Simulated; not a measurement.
# WO3: single-point calculation

System: WO3 (24 atoms in the cell).
Method: DFT PBE, scalar-relativistic, plane waves, PAW, no spin polarisation.

The structure derives from an entry of the Crystallography Open Database.

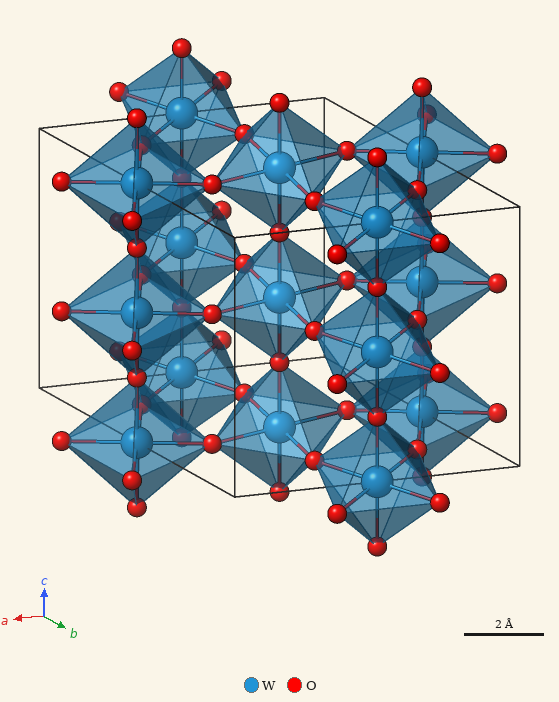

*The structure as given in the input (polyhedral view of the cell of the calculation, seen at an oblique angle; polyhedra are completed across the faces of the cell).*

### Summary

```json
{"quantity": "outcome", "value": "converged"}
{"quantity": "space group (tolerance 0.01 Å)", "value": "P6/mmm (191)"}
{"quantity": "electrons treated", "value": "192"}
{"quantity": "free energy", "value": "−72529.4525 eV"}
{"quantity": "Fermi energy", "value": "4.928 eV"}
{"quantity": "gap on the k-point mesh", "value": "0.68 eV"}
{"quantity": "largest force (length of the vector)", "value": "under 0.001 eV/Å"}
{"quantity": "hardware", "value": "4 threads of AMD EPYC (Zen 3), 189 GiB of memory available, shared host"}
{"quantity": "wall time", "value": "8.6 min (CPU time 26 min)"}
{"quantity": "peak memory", "value": "2 GiB"}
```

### Remarks

Spin–orbit coupling is left out, which matters for W.

### Input
```yaml
crystal:
  lattice:
    - [7.3875625377, 0.0, 0.0]
    - [-3.6937812688, 6.3978168297, 0.0]
    - [0.0, 0.0, 7.6100692411]
  atoms:
    - { symbol: W, position: [0.5, 1.0, 0.0] }
    - { symbol: W, position: [0.5, 0.5, 0.0] }
    - { symbol: W, position: [1.0, 0.5, 0.0] }
    - { symbol: O, position: [0.5, 1.0, 0.25] }
    - { symbol: O, position: [0.5, 0.5, 0.25] }
    - { symbol: O, position: [1.0, 0.5, 0.25] }
    - { symbol: O, position: [0.2133339729, 0.4266679458, 0.0] }
    - { symbol: O, position: [0.7866660271, 0.2133339729, 0.0] }
    - { symbol: O, position: [0.5733320542, 0.7866660271, 0.0] }
    - { symbol: O, position: [0.7866660271, 0.5733320542, 0.0] }
    - { symbol: O, position: [0.2133339729, 0.7866660271, 0.0] }
    - { symbol: O, position: [0.4266679458, 0.2133339729, 0.0] }
    - { symbol: W, position: [0.5, 1.0, 0.5] }
    - { symbol: W, position: [0.5, 0.5, 0.5] }
    - { symbol: W, position: [1.0, 0.5, 0.5] }
    - { symbol: O, position: [0.5, 1.0, 0.75] }
    - { symbol: O, position: [0.5, 0.5, 0.75] }
    - { symbol: O, position: [1.0, 0.5, 0.75] }
    - { symbol: O, position: [0.2133339729, 0.4266679458, 0.5] }
    - { symbol: O, position: [0.7866660271, 0.2133339729, 0.5] }
    - { symbol: O, position: [0.5733320542, 0.7866660271, 0.5] }
    - { symbol: O, position: [0.7866660271, 0.5733320542, 0.5] }
    - { symbol: O, position: [0.2133339729, 0.7866660271, 0.5] }
    - { symbol: O, position: [0.4266679458, 0.2133339729, 0.5] }
basis:
  ecutwfc: 420
  ecutrho_ratio: 4
kpoints:
  mp_grid: { grid: [4, 4, 4] }
hamiltonian:
  xc: pbe
scf:
  occupations: { method: fixed }
output:
  forces: true
  stress: false
  eigenvalues: true
  core_levels:
    shells: { O: "1s", W: "4f" }
    counted_from: valence_top
    eps_inf: [7.194, 7.194, 7.936]
```

Run as:
```bash
dft run input.yaml --threads 4 --pin off --max-ram 10240MiB --backend cpu --events-out ev --progress --plain --runs-dir out
```

### The program's output
```
Engine: dft, x86_64-unknown-linux-gnu
Pseudopotentials: kind: paw
Pseudopotential: W, paw, valence charge 14, recommended cutoff 420 eV (normal), W.paw
Pseudopotential: O, paw, valence charge 6, recommended cutoff 420 eV (normal), O.paw
Functional definition: PBE
  parameter kappa = 0.804
  parameter beta = 0.06672455060314922
  exchange = pbe_x(kappa = kappa, mu = beta*pi^2/3)
  correlation = pbe_c(beta = beta)
Crystal: 24 atoms, lattice volume = 359.684 Å³
Basis set: ecut = 420 eV, 7045 PW (Γ), exchange–correlation on 100×100×108 points (8 copies of the dense FFT grid, shifted against one another)
Bands: 120, of which v1, the nominal top of the filled ones, is band 96 counted from 1 (95 counted from 0)
Symmetry: 48 space group operations
Space group: P6/mmm (ITA 191), of the structure as read, at distance tolerance 7.1e-5 Å
k-points: 12 of 64
Non-local potential: W, projectors of the file, l = 0: 3, l = 1: 2, l = 2: 2, l = 3: 1
Non-local potential: O, projectors of the file, l = 0: 2, l = 1: 2, l = 2: 1
PAW form: soft (Blöchl's): semilocal exchange-correlation on the pseudo side does not see the compensation charge
PAW one-centre angular grid: W, 590 points (default); XC on 64 Gauss nodes
PAW one-centre angular grid: O, 110 points (default); XC on 64 Gauss nodes
Initial density: superposition of atomic densities (neutral atoms: chi_scale 0, normalization atom), corrected by the library's trained network
Initial wavefunctions: pseudopotential atomic-orbital guess
Functional: x = pbe(κ = 0.804, μ = 0.2195149727645171), c = pbe(β = 0.06672455060314922)
SCF iter   1: F=—  HF=-72529.452226 eV  |F-HF|=—  |Δ(HF+E_count)|=         —  Δρ=2.93e-3  dr2=9.05e-3  ethr=1.77e-3  ⟨swp⟩=4.9  Hψ=4985  notcnv=0  defer=231
preconditioner: auto → Resta (q_TF=auto, 2.457 Å⁻¹)  ε∞=5.4  [insulator: Δε(μ)=0.680 eV  Ē_g=11.235 eV  n_scr=82 (ndim 8)  ℏωp=23.5 eV  f_vac=0.261  ε∞_Penn≈5.4  vacuum switching on, ρ_ref=9.2e-3 e/Å³]
SCF iter   2: F=—  HF=-72529.453285 eV  |F-HF|=—  |Δ(HF+E_count)|=   1.06e-3  Δρ=1.58e-3  dr2=2.59e-3  ethr=4.71e-6  ⟨swp⟩=2.1  Hψ=2784  notcnv=0  defer=259
SCF iter   3: F=—  HF=-72529.454760 eV  |F-HF|=—  |Δ(HF+E_count)|=   1.47e-3  Δρ=7.72e-4  dr2=1.88e-3  ethr=1.35e-6  ⟨swp⟩=2.0  Hψ=2128  notcnv=0  defer=257
SCF iter   4: F=—  HF=-72529.454491 eV  |F-HF|=—  |Δ(HF+E_count)|=   2.69e-4  Δρ=1.26e-4  dr2=3.61e-5  ethr=9.79e-7  ⟨swp⟩=2.0  Hψ=1883  notcnv=0  defer=214
SCF iter   5: F=—  HF=-72529.452516 eV  |F-HF|=—  |Δ(HF+E_count)|=   1.97e-3  Δρ=3.90e-5  dr2=8.95e-6  ethr=1.88e-8  ⟨swp⟩=2.1  Hψ=2271  notcnv=0  defer=205
SCF iter   6: F=—  HF=-72529.452522 eV  |F-HF|=—  |Δ(HF+E_count)|=   5.56e-6  Δρ=1.56e-5  dr2=1.19e-6  ethr=4.66e-9  ⟨swp⟩=2.0  Hψ=1979  notcnv=0  defer=205
SCF iter   7: F=—  HF=-72529.452522 eV  |F-HF|=—  |Δ(HF+E_count)|=   1.62e-8  Δρ=1.54e-5  dr2=5.16e-7  ethr=6.19e-10  ⟨swp⟩=2.0  Hψ=2057  notcnv=0  defer=205
SCF iter   8: F=-72529.452522 eV  HF=-72529.452522 eV  |F-HF|=9.18e-9  |Δ(HF+E_count)|=   1.37e-7  Δρ=2.15e-6  dr2=1.92e-8  ethr=5.21e-11  ⟨swp⟩=11.3  Hψ=7623  notcnv=0
SCF 1 converged in 8 iterations: F = -72529.452522 eV  dr2 = 1.92e-8
  greatest PAW one-centre occupation: 1.000 electrons in one spin orbital (limit 2), on the W atom at site 13 (counted from 0), in its partial waves of l = 0
```

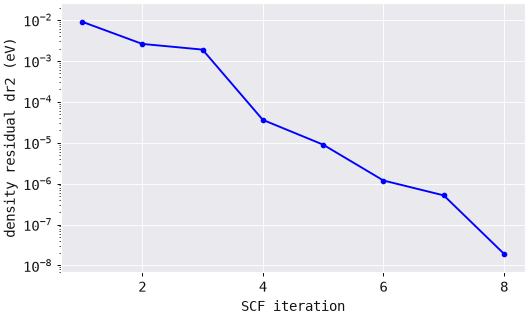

*Convergence of the self-consistent field: density residual dr2 against the SCF iteration.*

The residual falls at every step.

```
── core hole 1/3: 4f of W 0 ──
── 4f of W 0: 28.768 eV over the cell without the hole, in 18 iterations ──
── core hole 2/3: 1s of O 3 ──
── 1s of O 3: 522.159 eV over the cell without the hole, in 15 iterations ──
── core hole 3/3: 1s of O 6 ──
── 1s of O 6: 522.231 eV over the cell without the hole, in 16 iterations ──
SCF converged after 8 iterations
Free energy (F): -72529.452522 eV
Harris-Foulkes:  -72529.452522 eV  (|F-HF|=9.18e-9)
Internal energy: -72529.452522 eV  (E = F + TS)
E sigma→0 (E₀):  -72529.452522 eV
Fermi energy:    4.928288 eV
--- Per-component energies (eV) ---
  E_band       = -2317.125382
  E_kinetic    = 5824.152831
  E_local      = -20311.465883  (includes V_loc(G=0)·N_el)
  E_nonlocal   = 845.525201
  E_hartree    = 7905.135046
  E_xc         = -2912.774209
  E_vxc        = -3103.393804  (∫ρ·V_xc dr)
  E_paw        = -54212.952248  (= ΣΔE_a)
  E_vpaw       = -1382.266650  (= ΣTr[D̂ρ^β])
  E_aug_tail   = 0.044107  (compensation charges beyond the density's cutoff)
  E_ewald      = -9667.117366
  E_smearing   = -0.000000  (= −TS)
  E_closure    = 0.000000  (closes the sum)
  Σ components = -72529.452522   (vs F -72529.452522, Δ=0.00e0)
--- Forces (eV/Å), atoms counted from 1 ---
  atom   1  W     -0.00000000    -0.00000000    -0.00000000
  atom   2  W      0.00000000    -0.00000000     0.00000000
  atom   3  W      0.00000000     0.00000000    -0.00000000
  atom   4  O      0.00000000     0.00000000     0.00000000
  atom   5  O      0.00000000     0.00000000     0.00000000
  atom   6  O     -0.00000000     0.00000000     0.00000000
  atom   7  O     -0.00000000    -0.00026728    -0.00000000
  atom   8  O      0.00023147    -0.00013364    -0.00000000
  atom   9  O      0.00023147     0.00013364    -0.00000000
  atom  10  O      0.00000000     0.00026728    -0.00000000
  atom  11  O     -0.00023147     0.00013364    -0.00000000
  atom  12  O     -0.00023147    -0.00013364    -0.00000000
  atom  13  W     -0.00000000    -0.00000000    -0.00000000
  atom  14  W      0.00000000     0.00000000     0.00000000
  atom  15  W      0.00000000     0.00000000    -0.00000000
  atom  16  O      0.00000000     0.00000000     0.00000000
  atom  17  O      0.00000000     0.00000000     0.00000000
  atom  18  O      0.00000000     0.00000000     0.00000000
  atom  19  O     -0.00000000    -0.00026728    -0.00000000
  atom  20  O      0.00023147    -0.00013364    -0.00000000
  atom  21  O      0.00023147     0.00013364    -0.00000000
  atom  22  O      0.00000000     0.00026728     0.00000000
  atom  23  O     -0.00023147     0.00013364    -0.00000000
  atom  24  O     -0.00023147    -0.00013364    -0.00000000
  max |Σ_I F_I| component: 4.85e-18 eV/Å
--- Band table (eV; the first three rows and the last of 12) ---
  k-point 0: bands = ["-69.7963", "-69.7961", "-69.7950", "-69.7950", "-69.7948", "-69.7948", "-34.0951", "-34.0909", "-34.0902", "-34.0894", "-34.0894", "-34.0854", "-34.0854", "-34.0827", "-34.0827", "-34.0220", "-34.0183", "-34.0159", "-34.0090", "-34.0090", "-33.9785", "-33.9785", "-33.9748", "-33.9748", "-13.5428", "-13.2657", "-13.0754", "-13.0754", "-12.8248", "-12.8248", "-12.7262", "-12.7012", "-12.7012", "-11.5508", "-11.5134", "-11.4816", "-11.4402", "-11.4402", "-11.4123", "-11.4123", "-11.4057", "-11.4057", "-2.1286", "-2.1286", "-2.0632", "-1.9866", "-1.9729", "-1.8080", "-1.8080", "-1.6398", "-1.6398", "-0.7193", "-0.5837", "-0.4927", "-0.3919", "-0.3919", "1.2631", "1.4122", "1.5040", "1.5040", "1.5059", "1.5059", "1.8462", "2.0177", "2.1214", "2.1438", "2.1438", "2.4621", "2.5085", "2.5085", "2.5136", "2.5564", "2.5564", "2.5716", "2.5716", "2.6066", "2.6066", "2.6674", "3.0619", "3.0619", "3.2632", "3.2632", "3.3693", "3.7445", "3.7445", "3.8287", "3.8287", "3.8375", "3.8375", "3.8467", "3.9135", "3.9202", "3.9202", "4.8870", "4.9283", "4.9283", "5.6103", "5.7105", "5.7105", "7.4220", "7.4220", "7.4597", "7.4597", "8.9992", "9.0319", "9.0319", "9.0747", "9.1178", "9.1178", "9.4153", "9.7654", "10.4065", "10.4223", "10.4223", "11.1281", "11.1496", "11.1496", "11.7264", "12.1281", "12.1281"]
  k-point 1: bands = ["-69.7963", "-69.7961", "-69.7950", "-69.7950", "-69.7948", "-69.7948", "-34.0945", "-34.0916", "-34.0888", "-34.0888", "-34.0860", "-34.0860", "-34.0793", "-34.0720", "-34.0720", "-34.0269", "-34.0214", "-34.0199", "-34.0199", "-34.0188", "-33.9780", "-33.9780", "-33.9753", "-33.9753", "-13.4717", "-13.2859", "-12.9720", "-12.9720", "-12.8332", "-12.8332", "-12.6156", "-12.6156", "-12.6095", "-11.7301", "-11.6771", "-11.6771", "-11.5454", "-11.5189", "-11.4352", "-11.4352", "-11.4108", "-11.4108", "-1.9846", "-1.9748", "-1.8740", "-1.8740", "-1.8068", "-1.8068", "-1.4819", "-1.2943", "-1.2943", "-0.5710", "-0.5436", "-0.5055", "-0.2185", "-0.2185", "0.6996", "0.9967", "0.9967", "1.3380", "1.5364", "1.6371", "1.6371", "1.7643", "1.7643", "1.9755", "2.1128", "2.1128", "2.4165", "2.5133", "2.5706", "2.5706", "2.6004", "2.6004", "2.6068", "2.6123", "2.6123", "2.6504", "3.3158", "3.3158", "3.3396", "3.3508", "3.3508", "3.4326", "3.5966", "3.5966", "3.6590", "3.6590", "3.6811", "3.8217", "3.8217", "3.8237", "3.8237", "4.7476", "4.7897", "4.7897", "6.3472", "6.4261", "6.4261", "7.4292", "7.4292", "7.4548", "7.4548", "8.6484", "8.6971", "8.6971", "9.1294", "9.1619", "9.1619", "9.5703", "9.7502", "10.1118", "10.1341", "10.1341", "11.5639", "11.6078", "11.6078", "12.1007", "12.1007", "12.2304"]
  k-point 2: bands = ["-69.7962", "-69.7962", "-69.7949", "-69.7949", "-69.7949", "-69.7949", "-34.0930", "-34.0930", "-34.0874", "-34.0874", "-34.0874", "-34.0874", "-34.0532", "-34.0532", "-34.0461", "-34.0461", "-34.0461", "-34.0461", "-34.0202", "-34.0202", "-33.9767", "-33.9767", "-33.9767", "-33.9767", "-13.3541", "-13.3541", "-12.8661", "-12.8661", "-12.8661", "-12.8661", "-12.2332", "-12.2332", "-12.2231", "-12.2231", "-12.2231", "-12.2231", "-11.5323", "-11.5323", "-11.4231", "-11.4231", "-11.4231", "-11.4231", "-1.9797", "-1.9797", "-1.8095", "-1.8095", "-1.8095", "-1.8095", "-0.5417", "-0.5417", "-0.0673", "-0.0673", "-0.0401", "-0.0401", "0.1254", "0.1254", "0.1254", "0.1254", "0.2775", "0.2775", "0.2775", "0.2775", "1.8040", "1.8040", "1.9285", "1.9285", "1.9285", "1.9285", "2.5855", "2.5855", "2.5855", "2.5855", "2.5895", "2.5895", "2.7537", "2.7537", "2.8175", "2.8175", "2.8175", "2.8175", "2.8895", "2.8895", "3.4560", "3.4560", "3.4560", "3.4560", "3.8126", "3.8126", "3.8126", "3.8126", "4.3078", "4.3078", "4.3365", "4.3365", "4.3365", "4.3365", "7.4427", "7.4427", "7.4427", "7.4427", "7.5909", "7.5909", "7.6524", "7.6524", "7.6524", "7.6524", "9.5392", "9.5392", "9.5696", "9.5696", "9.5696", "9.5696", "9.6976", "9.6976", "11.9866", "11.9866", "11.9866", "11.9866", "12.2250", "12.2250"]
  k-point 11: bands = ["-69.7958", "-69.7958", "-69.7953", "-69.7953", "-69.7949", "-69.7949", "-34.0777", "-34.0777", "-34.0742", "-34.0742", "-34.0508", "-34.0508", "-34.0484", "-34.0484", "-34.0461", "-34.0461", "-34.0459", "-34.0459", "-34.0442", "-34.0442", "-34.0124", "-34.0124", "-33.9881", "-33.9881", "-13.0376", "-13.0376", "-12.7830", "-12.7830", "-12.3878", "-12.3878", "-12.3454", "-12.3454", "-12.2185", "-12.2185", "-12.1367", "-12.1367", "-12.1358", "-12.1358", "-11.7121", "-11.7121", "-11.6983", "-11.6983", "-1.3822", "-1.3822", "-1.2629", "-1.2629", "-0.1345", "-0.1345", "-0.1235", "-0.1235", "-0.0759", "-0.0759", "0.1038", "0.1038", "0.1367", "0.1367", "0.2328", "0.2328", "0.3711", "0.3711", "0.4833", "0.4833", "0.8587", "0.8587", "0.9562", "0.9562", "0.9803", "0.9803", "1.3257", "1.3257", "1.4876", "1.4876", "1.9992", "1.9992", "2.0790", "2.0790", "2.1590", "2.1590", "3.5807", "3.5807", "3.5931", "3.5931", "3.7942", "3.7942", "3.8908", "3.8908", "4.0623", "4.0623", "4.1852", "4.1852", "4.2756", "4.2756", "4.3019", "4.3019", "4.3179", "4.3179", "7.5369", "7.5369", "7.7926", "7.7926", "7.8797", "7.8797", "8.4620", "8.4620", "8.4625", "8.4625", "8.5218", "8.5218", "9.1647", "9.1647", "9.2487", "9.2487", "9.2768", "9.2768", "12.6081", "12.6081", "12.9174", "12.9174", "13.2888", "13.2888"]
--- Core levels from the valence top (as output.core_levels.counted_from types it; a hole's nearest image at 7.4 Å) ---
  the holes have spin, beside a run without
  atom         alike  shell      binding/eV   shift/eV difference/eV images/eV   SCF
  W 0              6     4f          33.934     +0.000        28.768    +0.389    18
  O 3              6     1s         527.332     +0.000       522.159    +0.389    15
  O 6             12     1s         527.454     +0.121       522.231    +0.389    16
  the dataset of W with a 4f hole: scattering error 0.074 eV; outside its bounds: its channels together can move a line by 0.076 eV; free atom: scalar-relativistic, large and small components
  the two lines of W's 4f: 4f5/2 +1.218 eV and 4f7/2 -0.914 eV off its levels, 3 : 4 in strength
  the dataset of O with a 1s hole: scattering error 0.001 eV (0.001 eV in the local channel); free atom: scalar-relativistic, large and small components
  W 0 4f: band_overlap_at_count, no_plateau
  O 3 1s: no_plateau
  O 6 1s: no_plateau
  the highest filled level without a hole stands at 4.9283 eV, at the point (0.0000, 0.0000, 0.0000)
  W 0 4f: the alignment adds -0.1522 eV (standard deviation 0.0600 over 15 far atoms)
  O 3 1s: the alignment adds -0.1436 eV (standard deviation 0.1176 over 13 far atoms)
  O 6 1s: the alignment adds -0.0947 eV (standard deviation 0.1728 over 12 far atoms)
  a level is its difference with the images' term at an eps_inf of [7.194, 7.194, 7.936], the alignment and the highest filled level
```

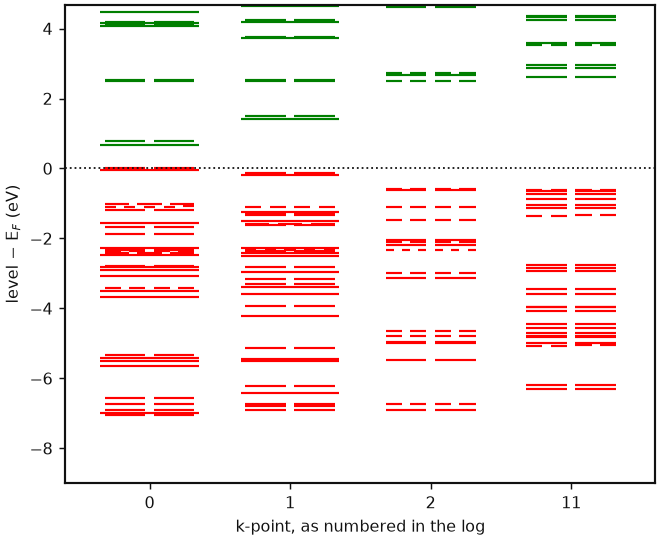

*Kohn–Sham levels near the Fermi level (dotted) at the few k-points that the log prints; levels within 0.02 eV of each other stand side by side.*

Among these points the highest filled and lowest empty levels are 0.68 eV apart, which is the gap on the mesh.
